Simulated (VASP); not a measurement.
## Al: single-point calculation (part 1 of 2)

System: Al (64 atoms in the cell).
Method: Kohn-Sham DFT of a periodic cell, LDA, VASP PAW LDA potentials, recommended, no spin polarisation (VASP 6.6.1).

The structure derives from an entry of the Crystallography Open Database. It belongs to a series of runs on one base structure; here: grid = ENCUT=350 dk=0.35 cell=4x4x4 ISMEAR=1 SIGMA=0.1 LREAL=Auto EDIFF=1e-06.

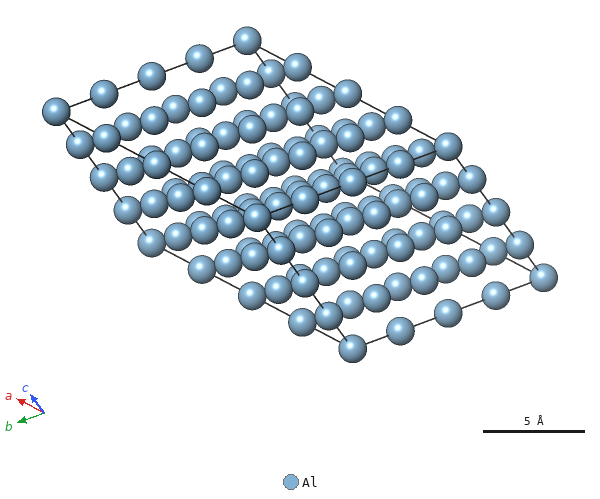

The input geometry (spheres-only view of the cell of the calculation, seen at an oblique angle).

INCAR:
```
ALGO = Fast
EDIFF = 1E-6
ENCUT = 350
GGA = CA
ISIF = 2
ISMEAR = 1
KPAR = 2
LASPH = T
LCHARG = F
LREAL = Auto
LWAVE = F
NBANDS = 160
NCORE = 1
NELM = 120
PREC = Accurate
SIGMA = 0.1
```

KPOINTS:
```
k-points
0
Gamma
  2 2 2
```

POSCAR:
```
Al
1.0
    0.0000000000      8.0992200000      8.0992200000
    8.0992200000      0.0000000000      8.0992200000
    8.0992200000      8.0992200000      0.0000000000
Al
64
Direct
    0.0000000000      0.0000000000      0.0000000000
    0.0000000000      0.0000000000      0.2500000000
    0.0000000000      0.0000000000      0.5000000000
    0.0000000000      0.0000000000      0.7500000000
    0.0000000000      0.2500000000      0.0000000000
    0.0000000000      0.2500000000      0.2500000000
    0.0000000000      0.2500000000      0.5000000000
    0.0000000000      0.2500000000      0.7500000000
    0.0000000000      0.5000000000      0.0000000000
    0.0000000000      0.5000000000      0.2500000000
    0.0000000000      0.5000000000      0.5000000000
    0.0000000000      0.5000000000      0.7500000000
    0.0000000000      0.7500000000      0.0000000000
    0.0000000000      0.7500000000      0.2500000000
    0.0000000000      0.7500000000      0.5000000000
    0.0000000000      0.7500000000      0.7500000000
    0.2500000000      0.0000000000      0.0000000000
    0.2500000000      0.0000000000      0.2500000000
    0.2500000000      0.0000000000      0.5000000000
    0.2500000000      0.0000000000      0.7500000000
    0.2500000000      0.2500000000      0.0000000000
    0.2500000000      0.2500000000      0.2500000000
    0.2500000000      0.2500000000      0.5000000000
    0.2500000000      0.2500000000      0.7500000000
    0.2500000000      0.5000000000      0.0000000000
    0.2500000000      0.5000000000      0.2500000000
    0.2500000000      0.5000000000      0.5000000000
    0.2500000000      0.5000000000      0.7500000000
    0.2500000000      0.7500000000      0.0000000000
    0.2500000000      0.7500000000      0.2500000000
    0.2500000000      0.7500000000      0.5000000000
    0.2500000000      0.7500000000      0.7500000000
    0.5000000000      0.0000000000      0.0000000000
    0.5000000000      0.0000000000      0.2500000000
    0.5000000000      0.0000000000      0.5000000000
    0.5000000000      0.0000000000      0.7500000000
    0.5000000000      0.2500000000      0.0000000000
    0.5000000000      0.2500000000      0.2500000000
    0.5000000000      0.2500000000      0.5000000000
    0.5000000000      0.2500000000      0.7500000000
    0.5000000000      0.5000000000      0.0000000000
    0.5000000000      0.5000000000      0.2500000000
    0.5000000000      0.5000000000      0.5000000000
    0.5000000000      0.5000000000      0.7500000000
    0.5000000000      0.7500000000      0.0000000000
    0.5000000000      0.7500000000      0.2500000000
    0.5000000000      0.7500000000      0.5000000000
    0.5000000000      0.7500000000      0.7500000000
    0.7500000000      0.0000000000      0.0000000000
    0.7500000000      0.0000000000      0.2500000000
    0.7500000000      0.0000000000      0.5000000000
    0.7500000000      0.0000000000      0.7500000000
    0.7500000000      0.2500000000      0.0000000000
    0.7500000000      0.2500000000      0.2500000000
    0.7500000000      0.2500000000      0.5000000000
    0.7500000000      0.2500000000      0.7500000000
    0.7500000000      0.5000000000      0.0000000000
    0.7500000000      0.5000000000      0.2500000000
    0.7500000000      0.5000000000      0.5000000000
    0.7500000000      0.5000000000      0.7500000000
    0.7500000000      0.7500000000      0.0000000000
    0.7500000000      0.7500000000      0.2500000000
    0.7500000000      0.7500000000      0.5000000000
    0.7500000000      0.7500000000      0.7500000000
```

Launch command:
```bash
cat potpaw_LDA.64/Al/POTCAR > POTCAR
mpirun -np 4 vasp_std > vasp.out
```

OSZICAR:
```
N       E                     dE             d eps       ncg     rms          rms(c)
DAV:   1     0.125213972168E+03    0.12521E+03   -0.51439E+04   960   0.704E+02
DAV:   2    -0.249130276261E+03   -0.37434E+03   -0.34763E+03  1152   0.113E+02
DAV:   3    -0.268821839428E+03   -0.19692E+02   -0.19037E+02  1176   0.212E+01
DAV:   4    -0.269068894787E+03   -0.24706E+00   -0.24498E+00  1144   0.265E+00
DAV:   5    -0.269071044234E+03   -0.21494E-02   -0.21483E-02  1104   0.266E-01    0.109E+01
RMM:   6    -0.267970380215E+03    0.11007E+01   -0.14311E-01   967   0.635E-01    0.628E+00
RMM:   7    -0.267260755517E+03    0.70962E+00   -0.33089E-01  1001   0.953E-01    0.837E-01
RMM:   8    -0.267254170563E+03    0.65850E-02   -0.18523E-02  1035   0.272E-01    0.183E-01
RMM:   9    -0.267254401498E+03   -0.23094E-03   -0.24568E-03  1096   0.129E-01    0.968E-02
RMM:  10    -0.267254435954E+03   -0.34456E-04   -0.35902E-04  1123   0.350E-02    0.196E-01
RMM:  11    -0.267254411810E+03    0.24144E-04   -0.49007E-05  1150   0.177E-02    0.812E-02
RMM:  12    -0.267254412886E+03   -0.10759E-05   -0.10969E-05  1116   0.672E-03    0.835E-02
RMM:  13    -0.267254413133E+03   -0.24730E-06   -0.14259E-06   784   0.256E-03
   1 F= -.26725441E+03 E0= -.26723181E+03  d E =-.678115E-01
```

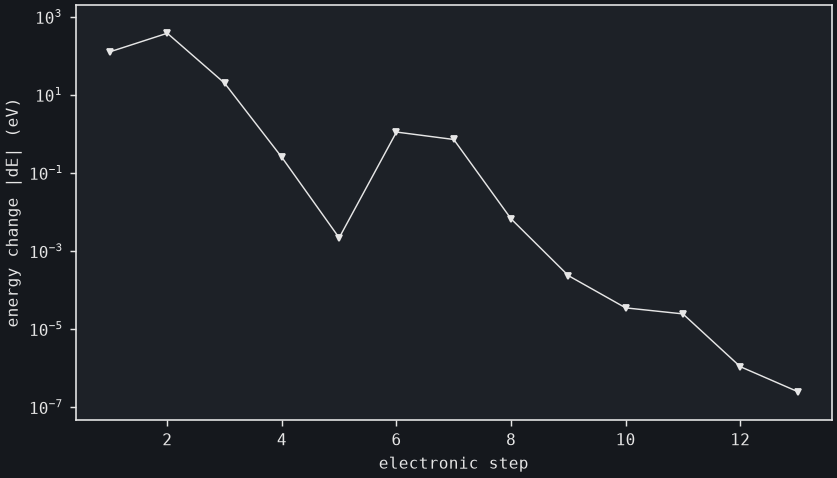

Convergence of the self-consistent field: energy change |dE| against the electronic step. It takes 13 electronic steps. The density is held fixed in the first few steps, and dE rises again when its update begins.

Parts of OUTCAR:
```
EDIFF = 1E-6
   ENCUT = 350
   GGA = CA
   ISIF = 2
   ISMEAR = 1
   LASPH = T
   LREAL = Auto
   NELM = 120
   PREC = Accurate

 Found      3 irreducible k-points:

 Following reciprocal coordinates:
            Coordinates               Weight
  0.000000  0.000000  0.000000      1.000000
  0.500000  0.000000  0.000000      4.000000
  0.500000  0.500000  0.000000      3.000000
   k-points           NKPTS =      3   k-points in BZ     NKDIM =      3   number of bands    NBANDS=    160
   number of dos      NEDOS =    301   number of ions     NIONS =     64
   total plane-waves  NPLWV = 343000
   dimension x,y,z NGX =    70 NGY =   70 NGZ =   70
   dimension x,y,z NGXF=   140 NGYF=  140 NGZF=  140
   ions per type =              64
   NGX,Y,Z   is equivalent  to a cutoff of  10.16, 10.16, 10.16 a.u.
   NGXF,Y,Z  is equivalent  to a cutoff of  20.32, 20.32, 20.32 a.u.
 SYSTEM =  unknown system
   PREC   = accura    normal or accurate (medium, high low for compatibility)
   ISTART =      0    job   : 0-new  1-cont  2-samecut
   ICHARG =      2    charge: 1-file 2-atom 10-const
   ISPIN  =      1    spin polarized calculation?
   LNONCOLLINEAR =      F non collinear calculations
   LSORBIT =      F    spin-orbit coupling
   LASPH  =      T    aspherical Exc in radial PAW
   ENCUT  =  350.0 eV  25.72 Ry    5.07 a.u.  17.47 17.47 17.47*2*pi/ulx,y,z
   NELM   =    120;   NELMIN=  2; NELMDL= -5     # of ELM steps
   EDIFF  = 0.1E-05   stopping-criterion for ELM
   LREAL  =      T    real-space projection
   EDIFFG = 0.1E-04   stopping-criterion for IOM
   NSW    =      0    number of steps for IOM
   IBRION =     -1    ionic relax: 0-MD 1-quasi-New 2-CG
   NFREE  =      0    steps in history (QN), initial steepest desc. (CG)
   ISIF   =      2    stress and relaxation
   ISYM   =      2    0-nonsym 1-usesym 2-fastsym
   POTIM  = 0.5000    time-step for ionic-motion
   TEBEG  =    0.0;   TEEND  =   0.0 temperature during run
   PSTRESS=    0.0 pullay stress
   NELECT =     192.0000    total number of electrons
   NUPDOWN=      -1.0000    fix difference up-down
   EMIN   =  10.00;   EMAX   =-10.00  energy-range for DOS
   EFERMI =   0.00;   METHOD = LEGACY
   ISMEAR =     1;   SIGMA  =   0.10  broadening in eV -4-tet -1-fermi 0-gaus
   EFERMI_NEDOS =   21; number of points for ismear=-14 and -15
   IALGO  =     68    algorithm
   IMIX   =      4    mixing-type and parameters
     AMIX     =   0.40;   BMIX     =  1.00
     AMIX_MAG =   1.60;   BMIX_MAG =  1.00
  volume/ion in A,a.u.               =      16.60       112.04
  Fermi-wavevector in a.u.,A,eV,Ry     =   0.925526  1.748991 11.654733  0.856599
  Thomas-Fermi vector in A             =   2.051390
   LORBIT       =      0    0 simple, 1 ext, 2 COOP (PROOUT), +10 PAW based schemes
   GGA     = CA    functional components
   LHFCALC =     F    Hartree Fock is set to
   AEXX    =    0.0000 exact exchange contribution
   IVDW    =     0    specifies the selected vdW correction
   LEPSILON=     F    determine dielectric tensor
   LRPA    =     F    only Hartree local field effects (RPA)
 non-spin polarized calculation
 RMM-DIIS sequential band-by-band and
 Methfessel and Paxton  Order N= 1 SIGMA  =   0.10
  energy-cutoff  :      350.00
  volume of cell :     1062.57
 maximum number of plane-waves:     15808
 NGX is ok and might be reduce to    70
   NGX = 35   NGY = 35   NGZ = 35

 number of electron     192.0000005 magnetization

 Free energy of the ion-electron system (eV)
  ---------------------------------------------------
  ext. energy  EPLUGINS =         0.00000000
  ---------------------------------------------------
  free energy    TOTEN  =      -267.25441313 eV

  energy without entropy =     -267.18660159  energy(sigma->0) =     -267.23180929

 E-fermi :   7.8186     XC(G=0): -10.3199     alpha+bet :-14.7099

 val. band max:        7.4266551005   @ k =   0.5000   0.5000   0.0000
 cond. band min:       7.8649691124   @ k =   0.5000   0.0000   0.0000
 fundamental gap:      0.4383140119
 Fermi energy:         7.8185799204

 k-point     1 :       0.0000    0.0000    0.0000
  band No.  band energies     occupation
      1      -3.3293      2.00000
      2      -1.6506      2.00000
      3      -1.6506      2.00000
      4      -1.6506      2.00000
      5      -1.6506      2.00000
      6      -1.6506      2.00000
      7      -1.6506      2.00000
      8      -1.6506      2.00000
      9      -1.6506      2.00000
     10      -1.0955      2.00000
     11      -1.0955      2.00000
     12      -1.0955      2.00000
     13      -1.0955      2.00000
     14      -1.0955      2.00000
     15      -1.0955      2.00000
     16       1.1033      2.00000
     17       1.1033      2.00000
     18       1.1033      2.00000
     19       1.1033      2.00000
     20       1.1033      2.00000
     21       1.1033      2.00000
     22       1.1033      2.00000
     23       1.1033      2.00000
     24       1.1033      2.00000
     25       1.1034      2.00000
     26       1.1034      2.00000
     27       1.1034      2.00000
     28       2.7236      2.00000
     29       2.7236      2.00000
     30       2.7236      2.00000
     31       2.7236      2.00000
     32       2.7236      2.00000
     33       2.7236      2.00000
     34       2.7236      2.00000
     35       2.7236      2.00000
     36       2.7236      2.00000
     37       2.7236      2.00000
     38       2.7236      2.00000
     39       2.7236      2.00000
     40       2.7236      2.00000
     41       2.7236      2.00000
     42       2.7236      2.00000
     43       2.7236      2.00000
     44       2.7236      2.00000
     45       2.7236      2.00000
     46       2.7236      2.00000
     47       2.7236      2.00000
     48       2.7236      2.00000
     49       2.7236      2.00000
     50       2.7236      2.00000
     51       2.7236      2.00000
     52       3.2044      2.00000
     53       3.2044      2.00000
     54       3.2044      2.00000
     55       3.2044      2.00000
     56       3.3422      2.00000
     57       3.3422      2.00000
     58       3.3422      2.00000
     59       3.3422      2.00000
     60       4.8476      2.00000
     61       4.8476      2.00000
     62       4.8476      2.00000
     63       6.1131      2.00000
     64       6.1131      2.00000
     65       6.1131      2.00000
     66       6.9100      2.00000
     67       6.9100      2.00000
     68       6.9100      2.00000
     69       6.9100      2.00000
     70       6.9100      2.00000
     71       6.9100      2.00000
     72       6.9100      2.00000
     73       6.9100      2.00000
     74       6.9100      2.00000
     75       6.9100      2.00000
     76       6.9100      2.00000
     77       6.9100      2.00000
     78       6.9791      2.00000
     79       6.9791      2.00000
     80       6.9791      2.00000
     81       6.9791      2.00000
     82       6.9791      2.00000
     83       6.9791      2.00000
     84       6.9791      2.00000
     85       6.9791      2.00000
     86       6.9791      2.00000
     87       6.9791      2.00000
     88       6.9791      2.00000
     89       6.9791      2.00000
     90       6.9791      2.00000
     91       6.9791      2.00000
     92       6.9791      2.00000
     93       6.9791      2.00000
     94       6.9791      2.00000
     95       6.9791      2.00000
     96       6.9791      2.00000
     97       6.9791      2.00000
     98       6.9791      2.00000
     99       6.9791      2.00000
    100       6.9791      2.00000
    101       6.9791      2.00000
    102       7.9475     -0.06974
    103       7.9475     -0.06974
    104       7.9475     -0.06974
    105       7.9475     -0.06973
    106       7.9475     -0.06973
    107       7.9475     -0.06973
    108       8.6924     -0.00000

 k-point     2 :       0.5000    0.0000    0.0000
  band No.  band energies     occupation
      1      -2.9078      2.00000
      2      -2.9078      2.00000
      3      -1.7897      2.00000
      4      -1.7897      2.00000
      5      -1.7897      2.00000
      6      -1.7897      2.00000
      7      -1.7897      2.00000
      8      -1.7897      2.00000
      9      -0.6806      2.00000
     10      -0.6806      2.00000
     11      -0.6806      2.00000
     12      -0.6806      2.00000
     13      -0.6806      2.00000
     14      -0.6806      2.00000
     15       0.4189      2.00000
     16       0.4189      2.00000
     17       0.4189      2.00000
     18       0.4189      2.00000
     19       0.4189      2.00000
     20       0.4189      2.00000
     21       0.4202      2.00000
     22       0.4202      2.00000
     23       1.5110      2.00000
     24       1.5110      2.00000
     25       1.5110      2.00000
     26       1.5110      2.00000
     27       1.5110      2.00000
     28       1.5110      2.00000
     29       1.5110      2.00000
     30       1.5110      2.00000
     31       1.5110      2.00000
     32       1.5110      2.00000
     33       1.5110      2.00000
     34       1.5110      2.00000
     35       2.5946      2.00000
     36       2.5946      2.00000
     37       2.5946      2.00000
     38       2.5946      2.00000
     39       2.5946      2.00000
     40       2.5946      2.00000
     41       3.6343      2.00000
     42       3.6343      2.00000
     43       3.6343      2.00000
     44       3.6343      2.00000
     45       3.6343      2.00000
     46       3.6343      2.00000
     47       3.6676      2.00000
     48       3.6676      2.00000
     49       3.6676      2.00000
     50       3.6676      2.00000
     51       3.6676      2.00000
     52       3.6676      2.00000
     53       4.6958      2.00000
     54       4.6958      2.00000
     55       4.6958      2.00000
     56       4.6958      2.00000
     57       4.6958      2.00000
     58       4.6958      2.00000
     59       4.6958      2.00000
     60       4.6958      2.00000
     61       4.6958      2.00000
     62       4.6958      2.00000
     63       4.6958      2.00000
     64       4.6958      2.00000
     65       4.7471      2.00000
     66       4.7471      2.00000
     67       4.7471      2.00000
     68       4.7471      2.00000
     69       4.7471      2.00000
     70       4.7471      2.00000
     71       5.7662      2.00000
     72       5.7662      2.00000
     73       5.7662      2.00000
     74       5.7662      2.00000
     75       5.7662      2.00000
     76       5.7662      2.00000
     77       6.8109      2.00000
     78       6.8109      2.00000
     79       6.8109      2.00000
     80       6.8109      2.00000
     81       6.8109      2.00000
     82       6.8109      2.00000
     83       6.8109      2.00000
     84       6.8109      2.00000
     85       6.8109      2.00000
     86       6.8109      2.00000
     87       6.8109      2.00000
     88       6.8109      2.00000
     89       6.8658      2.00000
     90       6.8658      2.00000
     91       7.8650      0.30075
     92       7.8650      0.30075
     93       7.8650      0.30075
     94       7.8650      0.30075
     95       7.8650      0.30075
     96       7.8650      0.30075
     97       7.8650      0.30069
     98       7.8650      0.30069
     99       7.8650      0.30069
    100       7.8650      0.30069
    101       7.8650      0.30069
    102       7.8650      0.30069
    103       8.0945     -0.00067
    104       8.0945     -0.00067
    105       8.0945     -0.00067
    106       8.0945     -0.00067
    107       8.0945     -0.00067
    108       8.0945     -0.00067
```
